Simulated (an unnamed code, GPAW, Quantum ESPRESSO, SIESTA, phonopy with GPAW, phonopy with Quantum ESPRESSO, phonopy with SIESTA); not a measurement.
# WS2 (P-6m2): modes at Γ in several programs

Wanted: relaxed cell and Γ modes of WS2 (P-6m2), from more than one program.

Method: DFT LDA, scalar-relativistic, plane waves, PAW (first level), in the unnamed code.

## (1) The starting structure

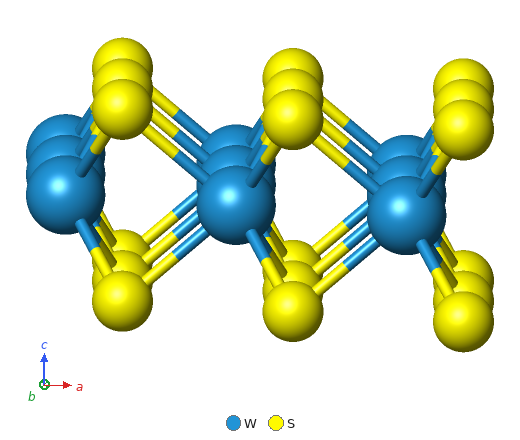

The cell as given, nearly edge on (tungsten blue, sulfur yellow). 3×3×1 cells are drawn.

## (2) A probe with smearing

A cheap run with smearing and empty bands tells whether the crystal has a gap, which sets the smearing width and the k meshes later on.

File input.yaml:

```yaml
crystal:
  lattice:
    - [3.1835163552, 0.0, 0.0]
    - [-1.5917581776, 2.7570060369, 0.0]
    - [0.0, 0.0, 16.95057789]
  atoms:
    - { symbol: W, position: [0.33333333, 0.66666667, 0.0] }
    - { symbol: S, position: [0.66666667, 0.33333333, 0.90799949] }
    - { symbol: S, position: [0.66666667, 0.33333333, 0.09200051] }
kpoints:
  mp_grid: { grid: [6, 6, 1] }
hamiltonian:
  xc: lda
scf:
  occupations: { method: gaussian, width: 0.1 }
output:
  forces: true
  stress: true
  eigenvalues: true
```

On the command line:

```bash
dft run input.yaml --threads 2 --pin off --max-ram 5120MiB --backend cpu --events-out ev --progress --plain --runs-dir out
```

Numbers of over 12 decimals in the logs are rounded to 6 here.

The program printed:

```text
Engine: dft, aarch64-unknown-linux-gnu
Pseudopotentials: kind: paw
Pseudopotential: W, paw, valence charge 14, recommended cutoff 420 eV (normal), W.paw
Pseudopotential: S, paw, valence charge 6, recommended cutoff 420 eV (normal), S.paw
Functional definition: SPW92
  exchange = slater_x
  correlation = pw_c
Crystal: 3 atoms, lattice volume = 148.775 Å³
Basis set: ecut = 420 eV, 2937 PW (Γ)
Bands: 17, of which v1, the nominal top of the filled ones, is band 13 counted from 1 (12 counted from 0)
Symmetry: 12 space group operations
Space group: P-6m2 (ITA 187), of the structure as read, at distance tolerance 5.3e-5 Å
k-points: 7 of 36 (time reversal used)
Non-local potential: W, projectors of the file, l = 0: 3, l = 1: 2, l = 2: 2, l = 3: 1
Non-local potential: S, projectors of the file, l = 0: 2, l = 1: 2, l = 2: 2
PAW form: soft (Blöchl's): semilocal exchange-correlation on the pseudo side does not see the compensation charge
[...]
E_core_change = 0.589548  (= ΣΔE_core)
  E_smearing   = -0.000000  (= −TS)
  E_closure    = -0.000000  (closes the sum)
  Σ components = -11871.538524   (vs F -11871.538524, Δ=0.00e0)
--- Forces (eV/Å), atoms counted from 1 ---
  atom   1  W      0.00000000    -0.00000000     0.00000000
  atom   2  S      0.00000000     0.00000000     0.39852907
  atom   3  S     -0.00000000     0.00000000    -0.39852907
  max |Σ_I F_I| component: 1.11e-16 eV/Å
--- Stress (GPa, compression-positive) ---
       -2.435182       0.000000       0.000000
        0.000000      -2.435182       0.000000
        0.000000       0.000000      -1.338994
  P = ⅓ Tr σ = -2.0698 GPa (-20.698 kbar)
--- Band table (eV; the first three rows and the last of 7) ---
  k-point 0: bands = [... 9 lower, -2.0103, -1.6036, -1.6036, 0.0256, 2.9214, 2.9214, 3.1240, 3.1240]
  k-point 1: bands = [... 9 lower, -2.4226, -2.2007, -1.2960, -0.3021, 2.4195, 2.7851, 2.8061, 3.6337]
  k-point 2: bands = [... 9 lower, -3.0520, -1.7919, -1.5705, -1.1534, 2.5865, 2.6263, 3.6378, 4.5280]
  k-point 6: bands = [... 9 lower, -3.7879, -3.1602, -2.2454, 0.0207, 1.7938, 3.3663, 4.0874, 5.5452]
[key lines of the parts left out:]
SCF converged after 7 iterations
Free energy (F): -11871.538524 eV
Fermi energy:    0.909455 eV
```

The job ended after 0.86 s (2 threads of Arm Neoverse V2, shared host; peak memory 0.3 GiB).

Worked out from the results:

```
pressure          : -2.070 GPa
gap on the k-mesh : 1.768 eV
volume per atom   : 49.59 Å³
```

A gap of 1.8 eV opens on this mesh, so the crystal is taken as an insulator; the start stands at -2.1 GPa.

## (3) Relaxation

Harmonic phonons need atoms free of forces, and the cell at zero pressure is wanted, so the reference level first brings cell and atoms to rest.

input.yaml, the sections that differ from step 2:

```yaml
kpoints:
  mp_grid: { grid: [9, 9, 2] }
scf:
  occupations: { method: gaussian, width: 0.02 }
relax:
  adjacent_minimum: "off"
  f_tol: 0.005
  max_steps: 80
  cell: { stress_tol: 0.05 }
# crystal, hamiltonian, output: as in step 2
```

The program printed:

```text
[...]
Crystal: 3 atoms, lattice volume = 148.775 Å³
Basis set: ecut = 420 eV, 2937 PW (Γ)
Bands: 17, of which v1, the nominal top of the filled ones, is band 13 counted from 1 (12 counted from 0)
Symmetry: 12 space group operations
[...]
k-points: 24 of 162 (time reversal used)
[...]
SCF iter   1: F=—  HF=-11871.560514 eV  |F-HF|=—  |Δ(HF+E_count)|=         —  Δρ=6.62e-3  dr2=1.47e-1  ethr=1.77e-3  ⟨swp⟩=9.6  Hψ=2931  notcnv=0
[...]
SCF iter   7: F=-11871.541227 eV  HF=-11871.541227 eV  |F-HF|=1.16e-8  |Δ(HF+E_count)|=   2.21e-7  Δρ=4.94e-6  dr2=2.91e-8  ethr=3.85e-10  ⟨swp⟩=8.4  Hψ=2333  notcnv=0
SCF 1 converged in 7 iterations: F = -11871.541227 eV  dr2 = 2.91e-8
[...]
relax step   1: F+E_penalty+E_count = -11871.54122740 eV  Δ(F+E_penalty+E_count) = +0.000e0 eV  max|allowed force component| = 4.027e-1 eV/Å  Δτ_max = 0.0000 Å  P = -2.077 GPa  Ω = 148.775 Å³  (7 SCF iters, dr2 threshold 1.00e-7 eV, accepted)
[...]
relax step   2: F+E_penalty+E_count = -11871.56685452 eV  Δ(F+E_penalty+E_count) = -2.563e-2 eV  max|allowed force component| = 8.092e-2 eV/Å  Δτ_max = 0.0195 Å  P = +0.828 GPa  Ω = 139.827 Å³  energy of the carried Pulay correction = +5.088e-4 eV  (7 SCF iters, dr2 threshold 3.00e-7 eV, accepted)
[...]
relax step   4: F+E_penalty+E_count = -11871.58343565 eV  Δ(F+E_penalty+E_count) = -7.505e-5 eV  max|allowed force component| = 1.919e-3 eV/Å  Δτ_max = 0.0002 Å  P = -0.006 GPa  Ω = 143.419 Å³  energy of the carried Pulay correction = +3.008e-4 eV  (5 SCF iters, dr2 threshold 2.56e-8 eV, accepted)
[...]
relax step   5: F+E_penalty+E_count = -11871.58315500 eV  Δ(F+E_penalty+E_count) = +2.807e-4 eV  max|allowed force component| = 1.805e-3 eV/Å  Δτ_max = 0.0000 Å  P = -0.007 GPa  Ω = 143.419 Å³  stress off target by 6.92e-3 GPa  SCF on the basis re-selected at this cell (its energy is not comparable with the rows above)  (6 SCF iters)
basis re-selected at this cell: Δ(F+E_penalty+E_count) = +2.807e-4 eV, ΔP = -0.001 GPa vs the last step (what re-selecting the basis moved, of the pressure what is left beyond the Pulay correction that the steps carried, after the strain that the cell walked since its last selection, with what the two solves' SCF thresholds leave and, on support functions, any second-order correction that the steps lacked; it is no m [...]
SCF converged after 6 iterations
Free energy (F): -11871.583155 eV
[...]
Internal energy: -11871.583155 eV  (E = F + TS)
E sigma→0 (E₀):  -11871.583155 eV
Fermi energy:    1.258329 eV
[...]
--- Forces (eV/Å), atoms counted from 1 ---
  atom   1  W     -0.00000000     0.00000000     0.00000000
  atom   2  S      0.00000000    -0.00000000     0.00180452
  atom   3  S      0.00000000    -0.00000000    -0.00180452
  max |Σ_I F_I| component: 2.54e-17 eV/Å
--- Stress (GPa, compression-positive) ---
       -0.006917       0.000000       0.000000
        0.000000      -0.006917       0.000000
        0.000000       0.000000      -0.006729
  P = ⅓ Tr σ = -0.0069 GPa (-0.069 kbar)
--- Band table (eV; the first three rows and the last of 24) ---
  k-point 0: bands = [... 9 lower, -1.9361, -1.2923, -1.2923, 0.1087, 3.3182, 3.3182, 3.5121, 3.5121]
  k-point 1: bands = [... 9 lower, -1.9361, -1.2923, -1.2923, 0.1087, 3.3182, 3.3182, 3.5121, 3.5121]
  k-point 2: bands = [... 9 lower, -2.3882, -1.6180, -1.0529, 0.0202, 2.9884, 3.1605, 3.3198, 3.7026]
  k-point 23: bands = [... 9 lower, -3.5972, -3.0377, -2.1135, 0.2651, 2.2516, 3.5604, 4.5038, 6.1521]
--- Relaxed structure (4 steps of the walk, 4 accepted, 1 SCFs on fresh bases) ---
  F+E_penalty+E_count = -11871.58315500 eV   max|allowed force component| = 1.805e-3 eV/Å   (the final SCF, on the basis selected at the relaxed cell)
  cell:  # Å, volume = 143.4190 Å³
    - [3.125455, 0.0, 0.0]
    - [-1.562727, 2.706723, 0.0]
    - [0.0, 0.0, 16.953121]
  atoms:
    - { symbol: W, position: [0.333333, 0.666667, 0.0] }
    - { symbol: S, position: [0.666667, 0.333333, 0.907946] }
    - { symbol: S, position: [0.666667, 0.333333, 0.092054] }
```

Run time: 13 s. Hardware: 2 threads; peak memory 0.37 GiB; 26 s of CPU time.

Step by step:

| step | energy less that of the first step (eV) | largest force component (eV/Å) | pressure (GPa) | volume (Å³) |
| --- | --- | --- | --- | --- |
| 1 | 0.0000 | 0.4027 | -2.08 | 148.77 |
| 2 | -0.0256 | 0.0809 | 0.83 | 139.83 |
| 3 | -0.0421 | 0.0145 | -0.08 | 143.62 |
| 4 | -0.0422 | 0.0019 | -0.01 | 143.42 |
| 5* | -0.0419 | 0.0018 | -0.01 | 143.42 |

Relaxation steps marked * repeat the geometry before them on a plane-wave basis chosen anew for their cell, so energy and pressure can jump there.

The run keeps the 12 symmetry operations that it works with, so distortions that break them were not tested.

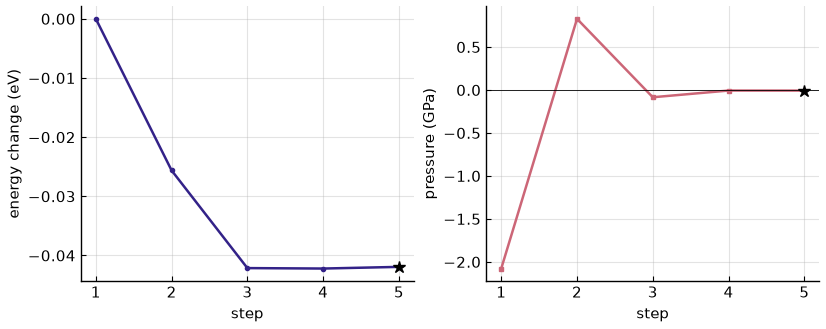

Energy and pressure along the relaxation. Stars mark steps on a basis chosen anew.

| conventional cell, symmetrised | before | after | change |
| --- | --- | --- | --- |
| a (Å) | 3.184 | 3.125 | -1.8 % |
| b (Å) | 3.184 | 3.125 | -1.8 % |

The relaxed structure:

```xyz
3
Lattice="3.1255 0.0000 0.0000 -1.5627 2.7067 0.0000 0.0000 0.0000 16.9531" Properties=species:S:1:pos:R:3
W     0.0000    1.8045    0.0000
S     1.5627    0.9022   15.3925
S     1.5627    0.9022    1.5606
```

Worked out from the results:

```
pressure          : -0.006854 GPa
gap on the k-mesh : 1.986 eV
volume per atom   : 47.81 Å³
```

## (4) Tight relaxation

Linear response wants forces and stress near zero, so the relaxation is tightened. Mesh or smearing change with it, which can move the cell a little.

File input.yaml:

```yaml
crystal:
  lattice:
    - [3.1254545632, 0.0, 0.0]
    - [-1.5627272816, 2.7067230501, 0.0]
    - [0.0, 0.0, 16.9531213478]
  atoms:
    - { symbol: W, position: [0.3333333333, 0.6666666667, 0.0] }
    - { symbol: S, position: [0.6666666667, 0.3333333333, 0.9079458994] }
    - { symbol: S, position: [0.6666666667, 0.3333333333, 0.0920541006] }
kpoints:
  mp_grid: { grid: [9, 9, 2] }
hamiltonian:
  xc: lda
scf:
  occupations: { method: fixed }
output:
  forces: true
  stress: true
  eigenvalues: true
relax:
  adjacent_minimum: "off"
  f_tol: 0.001
  max_steps: 60
  cell: { stress_tol: 0.01 }
```

The program printed:

```text
[...]
Crystal: 3 atoms, lattice volume = 143.419 Å³
Basis set: ecut = 420 eV, 2793 PW (Γ)
Bands: 17, of which v1, the nominal top of the filled ones, is band 13 counted from 1 (12 counted from 0)
Symmetry: 12 space group operations
[...]
k-points: 24 of 162 (time reversal used)
[...]
SCF iter   1: F=—  HF=-11871.605686 eV  |F-HF|=—  |Δ(HF+E_count)|=         —  Δρ=7.05e-3  dr2=1.67e-1  ethr=1.77e-3  ⟨swp⟩=6.4  Hψ=2289  notcnv=0  defer=29
[...]
SCF iter   7: F=-11871.583155 eV  HF=-11871.583155 eV  |F-HF|=2.60e-8  |Δ(HF+E_count)|=   1.83e-7  Δρ=5.59e-6  dr2=4.67e-8  ethr=3.85e-10  ⟨swp⟩=11.2  Hψ=2959  notcnv=0
SCF 1 converged in 7 iterations: F = -11871.583155 eV  dr2 = 4.67e-8
[...]
relax step   1: F+E_penalty+E_count = -11871.58315497 eV  Δ(F+E_penalty+E_count) = +0.000e0 eV  max|allowed force component| = 1.744e-3 eV/Å  Δτ_max = 0.0000 Å  P = -0.007 GPa  Ω = 143.419 Å³  (7 SCF iters, dr2 threshold 1.00e-7 eV, accepted)
[...]
relax step   2: F+E_penalty+E_count = -11871.58315643 eV  Δ(F+E_penalty+E_count) = -1.457e-6 eV  max|allowed force component| = 1.722e-4 eV/Å  Δτ_max = 0.0000 Å  P = +0.002 GPa  Ω = 143.400 Å³  energy of the carried Pulay correction = +1.135e-6 eV  (5 SCF iters, dr2 threshold 1.90e-10 eV, accepted)
[...]
relax step   3: F+E_penalty+E_count = -11871.58315437 eV  Δ(F+E_penalty+E_count) = +2.054e-6 eV  max|allowed force component| = 1.729e-4 eV/Å  Δτ_max = 0.0000 Å  P = +0.002 GPa  Ω = 143.400 Å³  stress off target by 2.24e-3 GPa  SCF on the basis re-selected at this cell (its energy is not comparable with the rows above)  (7 SCF iters)
[...]
SCF converged after 7 iterations
Free energy (F): -11871.583154 eV
[...]
Internal energy: -11871.583154 eV  (E = F + TS)
E sigma→0 (E₀):  -11871.583154 eV
Fermi energy:    0.265917 eV
[...]
--- Forces (eV/Å), atoms counted from 1 ---
  atom   1  W      0.00000000     0.00000000    -0.00000000
  atom   2  S      0.00000000    -0.00000000    -0.00017294
  atom   3  S     -0.00000000    -0.00000000     0.00017294
  max |Σ_I F_I| component: 2.54e-17 eV/Å
--- Stress (GPa, compression-positive) ---
        0.002241      -0.000000      -0.000000
       -0.000000       0.002241       0.000000
       -0.000000       0.000000       0.000170
  P = ⅓ Tr σ = 0.0016 GPa (0.016 kbar)
--- Band table (eV; the first three rows and the last of 24) ---
  k-point 0: bands = [... 9 lower, -1.9357, -1.2913, -1.2913, 0.1091, 3.3196, 3.3196, 3.5136, 3.5136]
  k-point 1: bands = [... 9 lower, -1.9357, -1.2913, -1.2913, 0.1091, 3.3196, 3.3196, 3.5136, 3.5136]
  k-point 2: bands = [... 9 lower, -2.3874, -1.6171, -1.0521, 0.0208, 2.9896, 3.1619, 3.3212, 3.7040]
  k-point 23: bands = [... 9 lower, -3.5966, -3.0372, -2.1129, 0.2659, 2.2530, 3.5613, 4.5053, 6.1542]
--- Relaxed structure (2 steps of the walk, 2 accepted, 1 SCFs on fresh bases) ---
[...]
cell:  # Å, volume = 143.4000 Å³
    - [3.125272, 0.0, 0.0]
    - [-1.562636, 2.706565, 0.0]
    - [0.0, 0.0, 16.952858]
  atoms:
    - { symbol: W, position: [0.333333, 0.666667, 0] }
    - { symbol: S, position: [0.666667, 0.333333, 0.907946] }
    - { symbol: S, position: [0.666667, 0.333333, 0.092054] }
```

Run time: 8.3 s. Hardware: 2 threads; peak memory 0.35 GiB.

Little changed from the start: no atom moved by 0.005 Å and no cell edge by 0.1 %.

Worked out from the results:

```yaml
pressure: 0.001551 GPa
gap_on_the_k_mesh: 1.987 eV
volume_per_atom: 47.80 Å³
```

The pressure is down to 0.002 GPa, small enough for phonons.

(Continued in part 2 of 3.)

[Host names and launcher messages were left out of these logs when they were recorded.]

[Logs are printed without paths, hosts, clocks, repeated set-up lines and the standing remarks that a program may print on its own settings, such as how far it seeks lower states.]

[Hosts, paths, dates, database ids (printed as entryN), source tags and the programs' standing remarks are cut or masked in the printed files.]

[This study's Quantum ESPRESSO runs used version 7.5.]
